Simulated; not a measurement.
## Run report: CH3B, single-point calculation

The run: single-point calculation of CH3B. Method and program: RHF-CCSD(T), frozen core/def2-TZVPP.

The geometry is a randomly displaced structure. Figures and captions count atoms from 1; the log counts them from 0 in places.

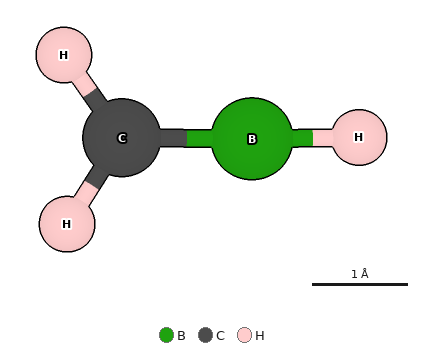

Figure 1. The structure (ball-and-stick view, seen on its broad side). Bond lengths as drawn: B–C 1.38 Å, B–H 1.13 Å and C–H 1.07 to 1.08 Å.

### Input
```yaml
crystal:
  periodic: [false, false, false]
  atoms:
    - {symbol: B, position_ang: [0.117500, -0.803500, 0.217800]}
    - {symbol: C, position_ang: [-0.079400, 0.517500, -0.127900]}
    - {symbol: H, position_ang: [0.279400, -1.896500, 0.472800]}
    - {symbol: H, position_ang: [-0.685600, 0.868600, -0.933300]}
    - {symbol: H, position_ang: [0.417400, 1.325100, 0.387800]}
basis:
  gaussian: {orbitals: def2-TZVPP}
correlation: {method: ccsd_t}
output: {forces: true}
```

### Log
```
Functional definition: HF
  name "HF"
  cite "Fock, Z. Phys. 61, 126 (1930) doi:10.1007/BF01340294"
  parent pbe
  exchange = exact_x
  correlation = 0
605 factors; integrals over basis functions are off by at most 9.3e-4 eV
mean field evaluation 1: about -1745.4785 eV, gradient 3.2e1 eV
mean field evaluation 2: about -1745.4801 eV, gradient 3.2e1 eV
mean field evaluation 4: about -1748.2117 eV, gradient 2.6e0 eV
mean field evaluation 8: about -1748.2674 eV, gradient 8.9e-2 eV
mean field evaluation 16: about -1748.2597 eV, gradient 8.7e-1 eV
mean field -1748.26750706 eV, -64.2476458662 hartree, gradient 2.5e-6 eV, S^2 0.000000; 0 other end points of the search recorded, 0 dependent functions left out
2 core orbitals not correlated: weight in the atoms' cores, before any rotation towards them, 1.000 or more for the frozen orbitals, at most 0.000 for the correlated occupied ones
reference -1748.26750706 eV, -64.2476458662 hartree; 5, 5 occupied and 97, 97 virtual orbitals, 605 factors
second order -7.03624720 eV of doubles, -0.00000000 eV of singles
cycle   1  -7.43441525 eV  change   -4.0e-1 eV  update   6.3e-2
cycle   2  -7.65535288 eV  change   -2.2e-1 eV  update   2.1e-2
cycle   3  -7.69618118 eV  change   -4.1e-2 eV  update   9.8e-3
cycle   4  -7.69264472 eV  change    3.5e-3 eV  update   2.5e-3
cycle   5  -7.69246020 eV  change    1.8e-4 eV  update   8.5e-4
cycle   6  -7.69235458 eV  change    1.1e-4 eV  update   2.0e-4
cycle   7  -7.69233699 eV  change    1.8e-5 eV  update   5.9e-5
cycle   8  -7.69234735 eV  change   -1.0e-5 eV  update   2.1e-5
cycle   9  -7.69233917 eV  change    8.2e-6 eV  update   6.4e-6
cycle  10  -7.69233748 eV  change    1.7e-6 eV  update   2.1e-6
```

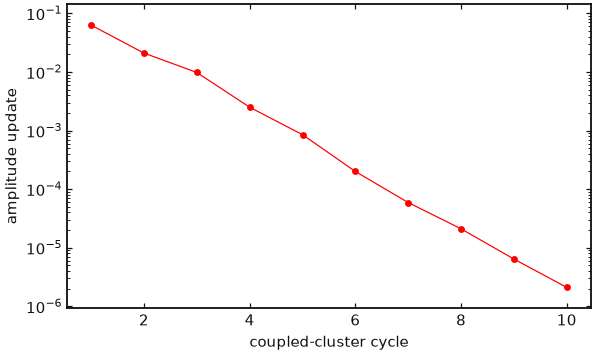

Figure 2. Convergence of the coupled-cluster equations: amplitude update against the coupled-cluster cycle. The residual falls at every step.

```
perturbative correction -0.31988236 eV, -0.0117554600 hartree
the calculation of the forces begins
Total energy: -1756.27972691 eV, -64.5420895146 hartree
Atom 0 at     0.117500    -0.803500     0.217800 Å, force    -0.199107     0.783685    -0.332793 eV/Å
Atom 1 at    -0.079400     0.517500    -0.127900 Å, force     0.286360     0.220983     0.244792 eV/Å
Atom 2 at     0.279400    -1.896500     0.472800 Å, force     0.181403    -1.101761     0.334422 eV/Å
Atom 3 at    -0.685600     0.868600    -0.933300 Å, force    -0.441685    -0.002306    -0.501417 eV/Å
Atom 4 at     0.417400     1.325100     0.387800 Å, force     0.173029     0.099400     0.254995 eV/Å
Dipole moment:     0.028006    -0.112062     0.029636 e Å
```

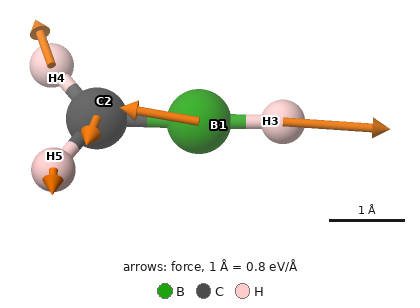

Figure 3. Forces on the atoms as orange arrows (ball-and-stick view, seen at a tilt; atoms are numbered from 1 in the order of the input). The largest act on H3 (1.17 eV/Å); B1 (0.87 eV/Å); H4 (0.67 eV/Å); C2 (0.44 eV/Å). The geometry is not a stationary point of this energy.

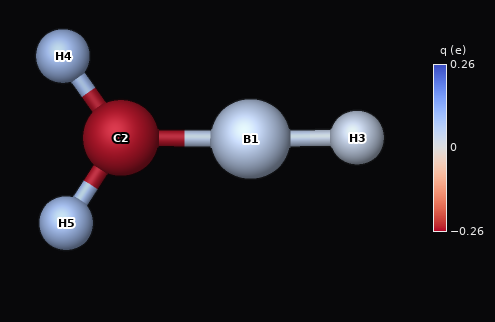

Figure 4. Mulliken charges, as the colour of each atom (ball-and-stick view, seen at a tilt; atoms are numbered from 1 in the order of the input). By element: B +0.05, C −0.25 and H +0.04 to +0.08 e.

### Results in brief

```tsv
quantity	value
outcome	converged
total energy	−1756.2797 eV
mean-field energy	−1748.2675 eV
CCSD correlation	−7.6923 eV
(T) correction	−0.3199 eV
T1 diagnostic	0.014
SCF solution under orbital rotations	stable
largest force (length of the vector)	1.166 eV/Å
dipole moment	0.57 D
hardware	4 CPU threads, shared host
wall time	3.8 s (CPU time 14 s)
peak memory	0.59 GiB
```
